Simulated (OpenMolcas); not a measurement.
# Multiconfigurational calculation, with input and output: Cr³⁺

Cr³⁺, among 4 point charges of −1.6 e at 1.77 Å, tetrahedron (Td), whose field is part of the energies. Computed at this level: state-averaged CASSCF, active space 3 electrons in the shell 3d, basis ANO-RCC-VDZP, DKH2 scalar Hamiltonian, spin-orbit coupling by RASSI with atomic mean-field integrals (OpenMolcas).

The input:
```
&GATEWAY
Coord
1

Cr 0.0 0.0 0.0
Basis=ANO-RCC-VDZP
Group=NoSym
NoMove
AngMom=0.0 0.0 0.0
AMFI
XField
4 Angstrom 0
1.021910 1.021910 1.021910 -1.600000
1.021910 -1.021910 -1.021910 -1.600000
-1.021910 1.021910 -1.021910 -1.600000
-1.021910 -1.021910 1.021910 -1.600000
&SEWARD
&RASSCF
FileOrb=start.orb
Symmetry=1
Spin=4
nActEl=3 0 0
Inactive=9
Ras2=5
CIRoot=10 10 1
SDav=10
CIMx=300
Iter=120 100
PrWF=0.3
OrbListing=Nothing
MaxOrb=0
>>> COPY $Project.JobIph JOB001
&RASSCF
FileOrb=start.orb
Symmetry=1
Spin=2
nActEl=3 0 0
Inactive=9
Ras2=5
CIRoot=40 40 1
SDav=40
CIMx=300
Iter=120 100
PrWF=0.3
OrbListing=Nothing
MaxOrb=0
>>> COPY $Project.JobIph JOB002
&RASSI
NrOfJobIphs=2 10 40
1 2 3 4 5 6 7 8 9 10
1 2 3 4 5 6 7 8 9 10 11 12 13 14 15 16 17 18 19 20 21 22 23 24 25 26 27
28 29 30 31 32 33 34 35 36 37 38 39 40
IphNames
JOB001
JOB002
EJob
SpinOrbit
DIPRint=1.0
SOCoupling=1000.0
Subsets=2
Property=9
'ANGMOM' 1 'ANGMOM' 2 'ANGMOM' 3 'MLTPL  1' 1 'MLTPL  1' 2 'MLTPL  1' 3
'AMFI' 1 'AMFI' 2 'AMFI' 3
SOProperty=3
'ANGMOM' 1 'ANGMOM' 2 'ANGMOM' 3
```

The file start.orb holds starting orbitals from an earlier step. A driver script formed the levels outside the program, from RASSI's spin-orbit matrix and the active-space energies, averaged over the components of each term or state.

Command:
```bash
OMP_NUM_THREADS=1 MOLCAS_MEM=1689 MOLCAS_PROJECT=a pymolcas a.inp > a.log  # once for each step of the input, in one work folder
```

The program's output (extracts):
```
--- SEWARD ---
Basis set label: CR.ANO-RCC...5S4P2D1F.

      Electronic valence basis set:
      ------------------
      Associated Effective Charge  24.000000 au
      Associated Actual Charge     24.000000 au
      Nuclear Model: Point charge

      Shell  nPrim  nBasis  Cartesian Spherical Contaminant
         s      21       5        X
         p      15       4        X
         d      10       2                 X
         f       6       1                 X
                  Relativistic Douglas-Kroll-Hess integrals:
                    - DKH order of Hamiltonian: 2
                    - DKH order of Properties : 0
                  Atomic mean-field integrals
--- RASSCF ---
Wave function specifications:
      -----------------------------

      Number of closed shell electrons          18
      Number of electrons in active shells       3
      Max number of holes in RAS1 space          0
      Max nr of electrons in RAS3 space          0
      Number of inactive orbitals                9
      Number of active orbitals                  5
      Number of secondary orbitals              20
      Spin quantum number                      1.5
      State symmetry                             1
Orbital specifications:
      -----------------------

      Symmetry species                           1
                                                 a
      Frozen orbitals                            0
      Inactive orbitals                          9
      Active orbitals                            5
      RAS1 orbitals                              0
      RAS2 orbitals                              5
      RAS3 orbitals                              0
      Secondary orbitals                        20
      Deleted orbitals                           0
      Number of basis functions                 34
      Number of CSFs                            10
      Number of root(s) required                10
      Iter CI   SX   CI       RASSCF       Energy    max ROT     max BLB   max BLB  Level Ln srch  Step   QN
          iter iter root      energy       change     param      element    value   shift minimum  type update
 Nr of preliminary CI iterations:   1
      Total energies have been shifted. Add                -1000.00 au
        1   1    7    0   -53.24377480    0.00E+00  -2.10E-01*   8  21 1 -3.82E-01*  0.12   0.00    SX    NO
        2   1    8    0   -53.46635250   -2.23E-01* -4.31E-02    9  22 1  2.01E-01*  0.40   0.00    SX    NO
        3   1    7    0   -53.48480011   -1.84E-02* -2.05E-02    7  20 1 -3.85E-02*  0.30   0.00    SX    NO
        4   1    7    0   -53.48643871   -1.64E-03* -5.90E-03    9  22 1  1.99E-02*  0.33   0.00    SX    NO
        5   1    7    0   -53.48665693   -2.18E-04* -1.83E-03    7  20 1 -5.95E-03*  0.32   0.74    QN   YES
        6   1    5    0   -53.48668820   -3.13E-05* -9.64E-05    9  10 1  2.46E-04*  0.32   1.02    QN   YES
        7   1    5    0   -53.48668833   -1.29E-07*  3.62E-05    9  10 1  9.17E-05   0.32   1.39    QN   YES
        8   1    4    0   -53.48668835   -1.38E-08* -3.05E-06    9  10 1  8.91E-06   0.32   1.03    QN   YES
        9   1    4    0   -53.48668835   -1.74E-10  -1.28E-06    6  16 1 -2.23E-06   0.32   1.40    QN   YES
      Convergence after  9 iterations
       10   1    4    0   -53.48668835   -1.57E-11  -1.28E-06    9  19 1  1.33E-07   0.32   1.40    QN   YES
      Natural orbitals and occupation numbers for root  1
      sym 1:   0.149038   0.850962   1.000000   0.149038   0.850962
      Natural orbitals and occupation numbers for root  2
      sym 1:   0.950144   0.049856   1.000000   0.049856   0.950144
      Natural orbitals and occupation numbers for root  3
      sym 1:   0.948458   0.051542   0.948458   0.051542   1.000000
::    RASSCF root number  1 Total energy:  -1053.51744255
::    RASSCF root number  2 Total energy:  -1053.51744255
::    RASSCF root number  3 Total energy:  -1053.51744255
::    RASSCF root number  4 Total energy:  -1053.50784080
::    RASSCF root number  5 Total energy:  -1053.50784080
::    RASSCF root number  6 Total energy:  -1053.50784080
::    RASSCF root number  7 Total energy:  -1053.49609145
::    RASSCF root number  8 Total energy:  -1053.43164732
::    RASSCF root number  9 Total energy:  -1053.43164732
::    RASSCF root number 10 Total energy:  -1053.43164732
--- RASSCF ---
Wave function specifications:
      -----------------------------

      Number of closed shell electrons          18
      Number of electrons in active shells       3
      Max number of holes in RAS1 space          0
      Max nr of electrons in RAS3 space          0
      Number of inactive orbitals                9
      Number of active orbitals                  5
      Number of secondary orbitals              20
      Spin quantum number                      0.5
      State symmetry                             1
Orbital specifications:
      -----------------------

      Symmetry species                           1
                                                 a
      Frozen orbitals                            0
      Inactive orbitals                          9
      Active orbitals                            5
      RAS1 orbitals                              0
      RAS2 orbitals                              5
      RAS3 orbitals                              0
      Secondary orbitals                        20
      Deleted orbitals                           0
      Number of basis functions                 34
      Number of CSFs                            40
      Number of root(s) required                40
      Iter CI   SX   CI       RASSCF       Energy    max ROT     max BLB   max BLB  Level Ln srch  Step   QN
          iter iter root      energy       change     param      element    value   shift minimum  type update
 Nr of preliminary CI iterations:   1
      Total energies have been shifted. Add                -1000.00 au
        1   1    6    0   -53.37252760    0.00E+00  -1.62E-02   13  26 1 -1.34E-02*  0.32   0.00    SX    NO
        2   1    7    0   -53.37364378   -1.12E-03*  1.57E-03    7  20 1 -1.49E-02*  0.30   0.00    SX    NO
        3   1    6    0   -53.37374113   -9.74E-05*  1.66E-03    7  20 1  2.12E-03*  0.31   0.00    SX    NO
        4   1    6    0   -53.37375174   -1.06E-05* -3.53E-04    7  20 1 -1.62E-03*  0.30   0.00    SX    NO
        5   1    6    0   -53.37375304   -1.30E-06*  1.45E-04    7  20 1  4.14E-04*  0.31   0.75    QN   YES
        6   1    5    0   -53.37375324   -1.98E-07*  1.53E-05    6  16 1 -2.55E-05   0.31   1.04    QN   YES
        7   1    4    0   -53.37375324   -2.10E-09   2.99E-06    6  16 1 -7.75E-06   0.31   1.22    QN   YES
      Convergence after  7 iterations
        8   1    4    0   -53.37375324   -9.09E-11   2.99E-06    7  11 1 -5.93E-07   0.31   1.22    QN   YES
      Natural orbitals and occupation numbers for root  1
      sym 1:   0.194088   0.885056   1.555645   0.144709   0.220503
      Natural orbitals and occupation numbers for root  2
      sym 1:   0.178778   1.555645   0.885056   0.228157   0.152364
      Natural orbitals and occupation numbers for root  3
      sym 1:   0.604934   0.986071   0.375886   0.416894   0.616215
::    RASSCF root number  1 Total energy:  -1053.43902795
::    RASSCF root number  2 Total energy:  -1053.43902795
::    RASSCF root number  3 Total energy:  -1053.43432197
::    RASSCF root number  4 Total energy:  -1053.43432197
::    RASSCF root number  5 Total energy:  -1053.43432197
::    RASSCF root number  6 Total energy:  -1053.43271311
::    RASSCF root number  7 Total energy:  -1053.43271311
::    RASSCF root number  8 Total energy:  -1053.43271311
::    RASSCF root number  9 Total energy:  -1053.42830809
::    RASSCF root number 10 Total energy:  -1053.41032512
::    RASSCF root number 11 Total energy:  -1053.41032512
::    RASSCF root number 12 Total energy:  -1053.41032512
::    RASSCF root number 13 Total energy:  -1053.40617566
::    RASSCF root number 14 Total energy:  -1053.40617566
::    RASSCF root number 15 Total energy:  -1053.40617566
::    RASSCF root number 16 Total energy:  -1053.40606025
::    RASSCF root number 17 Total energy:  -1053.40606025
::    RASSCF root number 18 Total energy:  -1053.40606025
::    RASSCF root number 19 Total energy:  -1053.40245381
::    RASSCF root number 20 Total energy:  -1053.40245381
::    RASSCF root number 21 Total energy:  -1053.39620681
::    RASSCF root number 22 Total energy:  -1053.39620681
::    RASSCF root number 23 Total energy:  -1053.39620681
::    RASSCF root number 24 Total energy:  -1053.39358197
::    RASSCF root number 25 Total energy:  -1053.39358197
::    RASSCF root number 26 Total energy:  -1053.39139372
::    RASSCF root number 27 Total energy:  -1053.39139372
::    RASSCF root number 28 Total energy:  -1053.39139372
::    RASSCF root number 29 Total energy:  -1053.32886622
::    RASSCF root number 30 Total energy:  -1053.32886622
--- RASSI ---
SPIN-FREE ENERGIES:
  (Shifted by EMIN (a.u.) =      -1053.5174425517)

 SF State       Relative EMIN(au)   Rel lowest level(eV)    D:o, cm**(-1)      L_eff

     1             0.0000000000        0.0000000000              0.0000         3.0
     2             0.0000000000        0.0000000000              0.0000         3.0
     3             0.0000000000        0.0000000000              0.0000         3.0
     4             0.0096017490        0.2612768997           2107.3403         3.0
     5             0.0096017490        0.2612768997           2107.3403         3.0
     6             0.0096017490        0.2612768997           2107.3403         3.0
     7             0.0213511025        0.5809930968           4686.0253         3.0
    11             0.0784146015        2.1337700079          17210.0158         4.0
    12             0.0784146015        2.1337700079          17210.0158         4.0
    13             0.0831205854        2.2618263552          18242.8598         4.0
    14             0.0831205854        2.2618263552          18242.8598         4.0
    15             0.0831205854        2.2618263552          18242.8598         4.0
    16             0.0847294423        2.3056055815          18595.9631         4.1
    17             0.0847294423        2.3056055815          18595.9631         4.1
    18             0.0847294423        2.3056055815          18595.9631         4.1
    10             0.0857952318        2.3346071899          18829.8769         1.0
     8             0.0857952318        2.3346071899          18829.8769         1.0
     9             0.0857952318        2.3346071899          18829.8769         1.0
    19             0.0891344609        2.4254722435          19562.7529         4.0
    20             0.1071174289        2.9148137309          23509.5582         2.9
    21             0.1071174289        2.9148137309          23509.5582         2.9
    22             0.1071174289        2.9148137309          23509.5582         2.9
    23             0.1112668910        3.0277263483          24420.2599         4.6
    24             0.1112668910        3.0277263483          24420.2599         4.6
    25             0.1112668910        3.0277263483          24420.2599         4.6
    26             0.1113823009        3.0308668100          24445.5894         4.9
    27             0.1113823009        3.0308668100          24445.5894         4.9
    28             0.1113823009        3.0308668100          24445.5894         4.9
    29             0.1149887422        3.1290030788          25237.1118         4.8
    30             0.1149887422        3.1290030788          25237.1118         4.8
    31             0.1212357429        3.2989926258          26608.1700         4.0
    32             0.1212357429        3.2989926258          26608.1700         4.0
    33             0.1212357429        3.2989926258          26608.1700         4.0
    34             0.1238605782        3.3704180329          27184.2547         2.2
    35             0.1238605782        3.3704180329          27184.2547         2.2
    36             0.1260488348        3.4299635294          27664.5215         2.8
    37             0.1260488348        3.4299635294          27664.5215         2.8
    38             0.1260488348        3.4299635294          27664.5215         2.8
    39             0.1885763360        5.1314235169          41387.7218         3.0
    40             0.1885763360        5.1314235169          41387.7218         3.0
Eigenvalues of complex Hamiltonian:
   -----------------------------------
  (Shifted by EMIN (a.u.) =      -1053.5174425517)

 SO State       Relative EMIN(au)   Rel lowest level(eV)    D:o, cm**(-1)     J-value

     1            -0.0013607749        0.0000000000              0.0000         2.0
     2            -0.0013607749        0.0000000000              0.0000         1.9
     3            -0.0013607749        0.0000000000              0.0000         1.9
     4            -0.0013607749        0.0000000000              0.0000         2.0
     5            -0.0010827885        0.0075643946             61.0110         2.2
     6            -0.0010827885        0.0075643946             61.0110         2.2
     7             0.0004473928        0.0492027481            396.8469         3.0
     8             0.0004473928        0.0492027481            396.8469         2.6
     9             0.0004473928        0.0492027481            396.8469         3.0
    10             0.0004473928        0.0492027481            396.8469         2.9
    11             0.0015608463        0.0795013616            641.2217         3.4
    12             0.0015608463        0.0795013616            641.2217         3.4
    13             0.0090753928        0.2839825897           2290.4741         2.6
    14             0.0090753928        0.2839825897           2290.4741         2.6
    15             0.0092471040        0.2886550900           2328.1603         2.5
    16             0.0092471040        0.2886550900           2328.1603         2.5
    17             0.0092471040        0.2886550900           2328.1603         2.7
    18             0.0092471040        0.2886550900           2328.1603         2.7
    19             0.0099770761        0.3085186422           2488.3707         3.0
    20             0.0099770761        0.3085186422           2488.3707         3.0
    21             0.0102083763        0.3148126397           2539.1352         3.5
    22             0.0102083763        0.3148126397           2539.1352         3.5
    23             0.0102083763        0.3148126397           2539.1352         2.8
    24             0.0102083763        0.3148126397           2539.1352         2.8
    25             0.0215520252        0.6234890520           5028.7783         2.8
    26             0.0215520252        0.6234890520           5028.7783         3.2
    27             0.0215520252        0.6234890520           5028.7783         3.2
    28             0.0215520252        0.6234890520           5028.7783         2.8
    29             0.0781655215        2.1640207675          17454.0046         2.8
    30             0.0781655215        2.1640207675          17454.0046         2.8
    31             0.0781655215        2.1640207675          17454.0046         3.4
    32             0.0781655215        2.1640207675          17454.0046         3.4
    33             0.0821451752        2.2723126600          18327.4376         2.8
    34             0.0821451752        2.2723126600          18327.4376         2.8
    35             0.0834632724        2.3081799132          18616.7265         3.3
    36             0.0834632724        2.3081799132          18616.7265         3.3
    37             0.0834632724        2.3081799132          18616.7265         3.5
    38             0.0834632724        2.3081799132          18616.7265         3.5
    39             0.0839987487        2.3227509656          18734.2500         3.2
    40             0.0839987487        2.3227509656          18734.2500         3.2
    41             0.0845732240        2.3383832354          18860.3327         0.4
Weights of the five most important spin-orbit-free states for each spin-orbit state.

 SO State  Total energy (au)           Spin-free states, spin, and weights
 -------------------------------------------------------------------------------------------------------
    1        -0.001361       3 1.5  0.4304    2 1.5  0.3381    1 1.5  0.2034    5 1.5  0.0121    4 1.5  0.0110
    2        -0.001361       3 1.5  0.4636    2 1.5  0.2694    1 1.5  0.2389    5 1.5  0.0112    6 1.5  0.0093
    3        -0.001361       1 1.5  0.3827    2 1.5  0.3506    3 1.5  0.2386    6 1.5  0.0128    5 1.5  0.0075
    4        -0.001361       1 1.5  0.4708    2 1.5  0.3378    3 1.5  0.1633    4 1.5  0.0115    6 1.5  0.0101
    5        -0.001083       1 1.5  0.3314    2 1.5  0.3314    3 1.5  0.3314    5 1.5  0.0019    4 1.5  0.0019
    6        -0.001083       2 1.5  0.3314    3 1.5  0.3314    1 1.5  0.3314    4 1.5  0.0019    6 1.5  0.0019
    7         0.000447       3 1.5  0.5034    1 1.5  0.3130    2 1.5  0.1639    4 1.5  0.0067    5 1.5  0.0065
    8         0.000447       1 1.5  0.4346    2 1.5  0.3346    3 1.5  0.2112    6 1.5  0.0074    4 1.5  0.0060
    9         0.000447       3 1.5  0.5185    2 1.5  0.3916    1 1.5  0.0702    5 1.5  0.0077    6 1.5  0.0059
   10         0.000447       1 1.5  0.4893    2 1.5  0.4170    3 1.5  0.0741    4 1.5  0.0073    6 1.5  0.0063
   11         0.001561       1 1.5  0.3306    3 1.5  0.3306    2 1.5  0.3306    4 1.5  0.0026    5 1.5  0.0026
   12         0.001561       1 1.5  0.3306    3 1.5  0.3306    2 1.5  0.3306    5 1.5  0.0026    6 1.5  0.0026
```

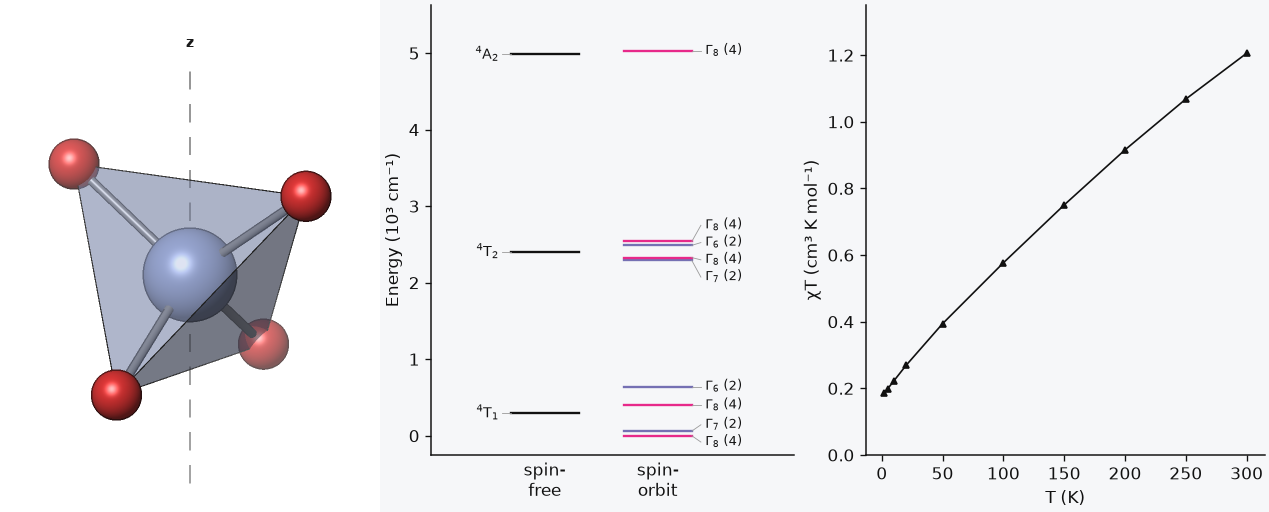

Fig. 1: Cr³⁺ (3d³) among 4 point charges of −1.6 e at 1.77 Å, arranged as: tetrahedron (Td), with its levels and susceptibility. Labels give the representation in O, Td, D4 or D3 as the site allows (double group for half-integer spin) where it could be assigned and, in brackets, the degeneracy; spin-free states, where drawn, share the zero of the spin-orbit levels. Powder susceptibility by Van Vleck's formula. The ground level is Γ₈, 4-fold degenerate, 100 % from states of spin multiplicity 4. The next level lies at 61 cm⁻¹ (Γ₇). The lowest spin-free state is ⁴T₁, from the free-ion F term; of the same spin there follow at 2,110 cm⁻¹ (⁴T₂) and 4,690 cm⁻¹ (⁴A₂) above it. A ligand-field fit to the spin-free states gives |10Dq| = 2,640 cm⁻¹, B = 1,130 and C = 4,280 cm⁻¹ (rms misfit 80 cm⁻¹). χT is 0.185 cm³ K mol⁻¹ at 2 K and 1.21 at 300 K, an effective moment of 3.11 μB.

Key numbers:

```tsv
quantity	value
outcome	converged
energy of the lowest spin-free term	−1053.51744 hartree
energy of the lowest spin-orbit level	−1053.51880 hartree
largest spread among components of a term	0.0 cm⁻¹
hardware	1 thread of Arm Neoverse N1, 24 GiB of memory available, shared host
wall time	16 s
```

Notes:

Without dynamic correlation the splittings between terms come out too large, often by 20 to 50 %. To bear in mind: point charges lack covalency, field too small at true ligand charges.
